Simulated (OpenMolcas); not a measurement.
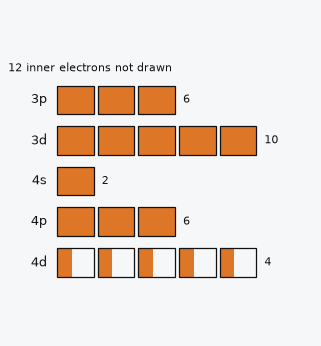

**Figure 1.** The outer shells of the leading configuration of the lowest level: a box for each of the 2l + 1 orbitals, shaded by the share of the shell that is filled, with the electron count at the right.

## Ag⁷⁺: multiconfigurational calculation

- system: Ag⁷⁺.
- method: state-averaged SS-CASPT2, IPEA shift 0.25, imaginary shift 0.3 hartree, closed shells 4s 4p correlated, active space 4 electrons in the shell 4d, basis ANO-R2, X2C scalar Hamiltonian, spin-orbit coupling by RASSI with atomic mean-field integrals (OpenMolcas)

**Summary**

| quantity | value |
| --- | --- |
| outcome | converged; degenerate states are split by up to 264 cm⁻¹ |
| lowest level | 4d⁴ ⁵D₀ |
| first excited level | 4d⁴ ⁵D₁, 1,245 cm⁻¹ (measured: 1,340) |
| energy of the lowest spin-free term | −5299.92246 hartree |
| energy of the lowest spin-orbit level | −5299.94824 hartree |
| CASPT2 correlation energy | −0.3329 hartree |
| largest spread among components of a term | 263.5 cm⁻¹ |
| lowest reference weight | 0.947 |
| hardware | 1 CPU thread, shared host |
| wall time | 17 s |

**Notes**

The components of ¹G, which symmetry makes degenerate, are split by 264 cm⁻¹ in CASPT2, and those of 6 more by over 50 cm⁻¹. This is an artefact; the levels of such states rest on averages and are uncertain by about as much. The run is of multi-state type; this report uses its single-state energies. Limits: only configurations of the active space are included.

**Input file**
```
&GATEWAY
Coord
1

Ag 0.0 0.0 0.0
Basis=ANO-R2
Group=XYZ
NoMove
AngMom=0.0 0.0 0.0
AMFI
&SEWARD
&RASSCF
FileOrb=start.orb
Symmetry=1
Spin=5
nActEl=4 0 0
Inactive=9 9
Ras2=5 0
CIRoot=5 5 1
SDav=5
CIMx=300
Iter=120 100
PrWF=0.3
OrbListing=Nothing
MaxOrb=0
Atom
>>> COPY $Project.JobIph JOB001
&RASSCF
FileOrb=start.orb
Symmetry=1
Spin=3
nActEl=4 0 0
Inactive=9 9
Ras2=5 0
CIRoot=45 45 1
SDav=45
CIMx=300
Iter=120 100
PrWF=0.3
OrbListing=Nothing
MaxOrb=0
Atom
>>> COPY $Project.JobIph JOB002
&RASSCF
FileOrb=start.orb
Symmetry=1
Spin=1
nActEl=4 0 0
Inactive=9 9
Ras2=5 0
CIRoot=50 50 1
SDav=50
CIMx=300
Iter=120 100
PrWF=0.3
OrbListing=Nothing
MaxOrb=0
Atom
>>> COPY $Project.JobIph JOB003
&RASSI
NrOfJobIphs=3 5 45 50
1 2 3 4 5
1 2 3 4 5 6 7 8 9 10 11 12 13 14 15 16 17 18 19 20 21 22 23 24 25 26 27
28 29 30 31 32 33 34 35 36 37 38 39 40 41 42 43 44 45
1 2 3 4 5 6 7 8 9 10 11 12 13 14 15 16 17 18 19 20 21 22 23 24 25 26 27
28 29 30 31 32 33 34 35 36 37 38 39 40 41 42 43 44 45 46 47 48 49 50
IphNames
JOB001
JOB002
JOB003
EJob
SpinOrbit
DIPRint=1.0
SOCoupling=1000.0
Subsets=2
MEES
Property=10
'ANGMOM' 1 'ANGMOM' 2 'ANGMOM' 3 'MLTPL  1' 1 'MLTPL  1' 2 'MLTPL  1' 3
'AMFI' 1 'AMFI' 2 'AMFI' 3 'MLTPL  2' 6
SOProperty=3
'ANGMOM' 1 'ANGMOM' 2 'ANGMOM' 3
>>> COPY JOB001 $Project.JobIph
&CASPT2
Multistate=5 1 2 3 4 5
Frozen=8 6
IPEA=0.25
Imaginary=0.3
MaxIter=60
WThr=0.0 0.3 0.05
PrWF=0.5
NoMix
>>> COPY JOB002 $Project.JobIph
&CASPT2
Multistate=45 1 2 3 4 5 6 7 8 9 10 11 12 13 14 15 16 17 18 19 20 21 22
23 24 25 26 27 28 29 30 31 32 33 34 35 36 37 38 39 40 41 42 43 44 45
Frozen=8 6
IPEA=0.25
Imaginary=0.3
MaxIter=60
WThr=0.0 0.3 0.05
PrWF=0.5
NoMix
>>> COPY JOB003 $Project.JobIph
&CASPT2
Multistate=50 1 2 3 4 5 6 7 8 9 10 11 12 13 14 15 16 17 18 19 20 21 22
23 24 25 26 27 28 29 30 31 32 33 34 35 36 37 38 39 40 41 42 43 44 45 46
47 48 49 50
Frozen=8 6
IPEA=0.25
Imaginary=0.3
MaxIter=60
WThr=0.0 0.3 0.05
PrWF=0.5
NoMix
```

The file start.orb holds starting orbitals from an earlier step. A driver script formed the levels outside the program, from RASSI's spin-orbit matrix and the CASPT2 energies (for multi-state variants, the effective Hamiltonian), averaged over the components of each term or state. The log and the time are those of the CASPT2 step.

**Output (extracts)**
```
--- CASPT2 ---
Orbital specifications:
      -----------------------

      Symmetry species                           1   2
                                                ag  au
      Frozen orbitals                            8   6
      Inactive orbitals                          1   3
      Active orbitals                            5   0
      Secondary orbitals                        22  20
      Deleted orbitals                           0   0
      Number of basis functions                 36  29
Type of calculation                        MS-CASPT2
      Fock operator                              state-specific
      IPEA shift                                 0.25
      Real shift                                 0.00
      Imaginary shift                            0.30
      The input orbitals will be transformed to quasi-canonical
Reference energy:       -5299.5895321552
      E2 (Non-variational):      -0.3323730394
      Shift correction:          -0.0005638219
      E2 (Variational):          -0.3329368614
      Total energy:           -5299.9224690165
      Residual norm:              0.0000008731
      Reference weight:           0.95862
      Contributions to the CASPT2 correlation energy
      Active & Virtual Only:         -0.0418758665
      One Inactive Excited:          -0.1727717431
      Two Inactive Excited:          -0.1177254298
Reference energy:       -5299.5895321552
      E2 (Non-variational):      -0.3323543806
      Shift correction:          -0.0005635885
      E2 (Variational):          -0.3329179691
      Total energy:           -5299.9224501243
      Residual norm:              0.0000008904
      Reference weight:           0.95862
      Contributions to the CASPT2 correlation energy
      Active & Virtual Only:         -0.0418758460
      One Inactive Excited:          -0.1727524189
      Two Inactive Excited:          -0.1177261157
::    CASPT2 Root  1     Total energy:  -5299.92246902
::    CASPT2 Root  2     Total energy:  -5299.92245012
::    CASPT2 Root  3     Total energy:  -5299.92245381
::    CASPT2 Root  4     Total energy:  -5299.92247994
::    CASPT2 Root  5     Total energy:  -5299.92245607
::    MS-CASPT2 Root  1     Total energy:  -5299.92249390
::    MS-CASPT2 Root  2     Total energy:  -5299.92248914
::    MS-CASPT2 Root  3     Total energy:  -5299.92245542
::    MS-CASPT2 Root  4     Total energy:  -5299.92244234
::    MS-CASPT2 Root  5     Total energy:  -5299.92242816
--- CASPT2 ---
Orbital specifications:
      -----------------------

      Symmetry species                           1   2
                                                ag  au
      Frozen orbitals                            8   6
      Inactive orbitals                          1   3
      Active orbitals                            5   0
      Secondary orbitals                        22  20
      Deleted orbitals                           0   0
      Number of basis functions                 36  29
Type of calculation                        MS-CASPT2
      Fock operator                              state-specific
      IPEA shift                                 0.25
      Real shift                                 0.00
      Imaginary shift                            0.30
      The input orbitals will be transformed to quasi-canonical
Reference energy:       -5299.4771405637
      E2 (Non-variational):      -0.3410482975
      Shift correction:          -0.0005928830
      E2 (Variational):          -0.3416411805
      Total energy:           -5299.8187817442
      Residual norm:              0.0000005038
      Reference weight:           0.95712
      Contributions to the CASPT2 correlation energy
      Active & Virtual Only:         -0.0422506757
      One Inactive Excited:          -0.1860589613
      Two Inactive Excited:          -0.1127386605
Reference energy:       -5299.4771405637
      E2 (Non-variational):      -0.3411056120
      Shift correction:          -0.0005936416
      E2 (Variational):          -0.3416992536
      Total energy:           -5299.8188398173
      Residual norm:              0.0000005039
      Reference weight:           0.95709
      Contributions to the CASPT2 correlation energy
      Active & Virtual Only:         -0.0422836550
      One Inactive Excited:          -0.1861129523
      Two Inactive Excited:          -0.1127090047
::    CASPT2 Root  1     Total energy:  -5299.81878174
::    CASPT2 Root  2     Total energy:  -5299.81883982
::    CASPT2 Root  3     Total energy:  -5299.81885123
::    CASPT2 Root  4     Total energy:  -5299.81885996
::    CASPT2 Root  5     Total energy:  -5299.81878814
::    CASPT2 Root  6     Total energy:  -5299.81876596
::    CASPT2 Root  7     Total energy:  -5299.81879373
::    CASPT2 Root  8     Total energy:  -5299.81880245
::    CASPT2 Root  9     Total energy:  -5299.81877538
::    CASPT2 Root 10     Total energy:  -5299.81874359
::    CASPT2 Root 11     Total energy:  -5299.81882221
::    CASPT2 Root 12     Total energy:  -5299.81162450
::    CASPT2 Root 13     Total energy:  -5299.81162487
::    CASPT2 Root 14     Total energy:  -5299.81162486
::    CASPT2 Root 15     Total energy:  -5299.80886912
::    CASPT2 Root 16     Total energy:  -5299.80855466
::    CASPT2 Root 17     Total energy:  -5299.80869132
::    CASPT2 Root 18     Total energy:  -5299.80876857
::    CASPT2 Root 19     Total energy:  -5299.80824083
::    CASPT2 Root 20     Total energy:  -5299.80858166
::    CASPT2 Root 21     Total energy:  -5299.80853322
::    CASPT2 Root 22     Total energy:  -5299.79865631
::    CASPT2 Root 23     Total energy:  -5299.79868512
::    CASPT2 Root 24     Total energy:  -5299.79886516
::    CASPT2 Root 25     Total energy:  -5299.79862160
::    CASPT2 Root 26     Total energy:  -5299.79872783
::    CASPT2 Root 27     Total energy:  -5299.79876877
::    CASPT2 Root 28     Total energy:  -5299.79880212
::    CASPT2 Root 29     Total energy:  -5299.79864787
::    CASPT2 Root 30     Total energy:  -5299.79877521
--- CASPT2 ---
Orbital specifications:
      -----------------------

      Symmetry species                           1   2
                                                ag  au
      Frozen orbitals                            8   6
      Inactive orbitals                          1   3
      Active orbitals                            5   0
      Secondary orbitals                        22  20
      Deleted orbitals                           0   0
      Number of basis functions                 36  29
Type of calculation                        MS-CASPT2
      Fock operator                              state-specific
      IPEA shift                                 0.25
      Real shift                                 0.00
      Imaginary shift                            0.30
      The input orbitals will be transformed to quasi-canonical
Reference energy:       -5299.4210440969
      E2 (Non-variational):      -0.3452997986
      Shift correction:          -0.0006044257
      E2 (Variational):          -0.3459042243
      Total energy:           -5299.7669483212
      Residual norm:              0.0000003939
      Reference weight:           0.95645
      Contributions to the CASPT2 correlation energy
      Active & Virtual Only:         -0.0421617115
      One Inactive Excited:          -0.1933204590
      Two Inactive Excited:          -0.1098176281
Reference energy:       -5299.4210440969
      E2 (Non-variational):      -0.3451097026
      Shift correction:          -0.0006031469
      E2 (Variational):          -0.3457128495
      Total energy:           -5299.7667569464
      Residual norm:              0.0000003984
      Reference weight:           0.95650
      Contributions to the CASPT2 correlation energy
      Active & Virtual Only:         -0.0421489880
      One Inactive Excited:          -0.1932577276
      Two Inactive Excited:          -0.1097029869
::    CASPT2 Root  1     Total energy:  -5299.76694832
::    CASPT2 Root  2     Total energy:  -5299.76675695
::    CASPT2 Root  3     Total energy:  -5299.76717549
::    CASPT2 Root  4     Total energy:  -5299.76729864
::    CASPT2 Root  5     Total energy:  -5299.76721041
::    CASPT2 Root  6     Total energy:  -5299.76702562
::    CASPT2 Root  7     Total energy:  -5299.76709082
::    CASPT2 Root  8     Total energy:  -5299.76694321
::    CASPT2 Root  9     Total energy:  -5299.76681873
::    CASPT2 Root 10     Total energy:  -5299.76716612
::    CASPT2 Root 11     Total energy:  -5299.76726686
::    CASPT2 Root 12     Total energy:  -5299.76705269
::    CASPT2 Root 13     Total energy:  -5299.76717422
::    CASPT2 Root 14     Total energy:  -5299.76320046
::    CASPT2 Root 15     Total energy:  -5299.76252762
::    CASPT2 Root 16     Total energy:  -5299.76297676
::    CASPT2 Root 17     Total energy:  -5299.76257555
::    CASPT2 Root 18     Total energy:  -5299.76301903
::    CASPT2 Root 19     Total energy:  -5299.76372829
::    CASPT2 Root 20     Total energy:  -5299.76309572
::    CASPT2 Root 21     Total energy:  -5299.76285238
::    CASPT2 Root 22     Total energy:  -5299.76259884
::    CASPT2 Root 23     Total energy:  -5299.74676600
::    CASPT2 Root 24     Total energy:  -5299.72683142
::    CASPT2 Root 25     Total energy:  -5299.72674442
::    CASPT2 Root 26     Total energy:  -5299.72696971
::    CASPT2 Root 27     Total energy:  -5299.72682024
::    CASPT2 Root 28     Total energy:  -5299.72695353
::    CASPT2 Root 29     Total energy:  -5299.70418535
::    CASPT2 Root 30     Total energy:  -5299.70503447
```

**Spin-orbit levels, grouped by J and assigned (the lowest 15)**

```csv
Configuration,Level,E (cm⁻¹),LS purity (%),Landé g
4d⁴,⁵D₀,0,92,–
4d⁴,⁵D₁,"1,245",96,1.500
4d⁴,⁵D₂,"3,042",98,1.497
4d⁴,⁵D₃,"5,059",98,1.494
4d⁴,⁵D₄,"7,174",96,1.490
4d⁴,³P₀,"21,730",84,–
4d⁴,³H₄,"24,090",69,0.894
4d⁴,³P₁,"26,750",93,1.465
4d⁴,³H₅,"26,880",85,1.058
4d⁴,"J = 3 (even, mixed)","27,620",51,0.917
4d⁴,³F₂,"28,540",92,0.697
4d⁴,³H₆,"28,790",92,1.154
4d⁴,"J = 4 (even, mixed)","30,010",53,1.108
4d⁴,³P₂,"32,470",81,1.435
4d⁴,"J = 3 (even, mixed)","33,440",52,0.930
```

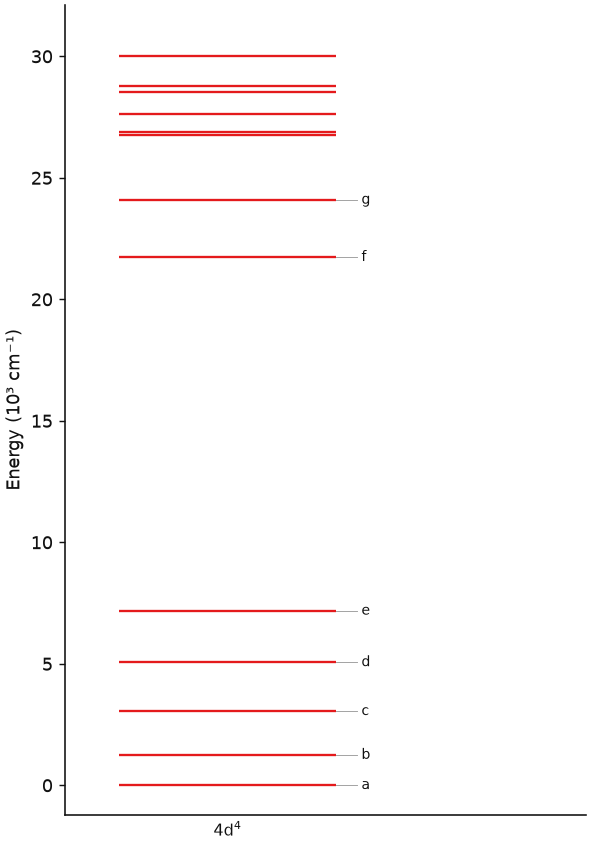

**Figure 2.** The lowest computed levels of Ag VIII (Ag⁷⁺), 7 of them lettered. a: 4d⁴ ⁵D₀ at 0; b: 4d⁴ ⁵D₁ at 1,250 cm⁻¹; c: 4d⁴ ⁵D₂ at 3,040 cm⁻¹; d: 4d⁴ ⁵D₃ at 5,060 cm⁻¹; e: 4d⁴ ⁵D₄ at 7,170 cm⁻¹; f: 4d⁴ ³P₀ at 21,700 cm⁻¹; g: 4d⁴ ³H₄ at 24,100 cm⁻¹.
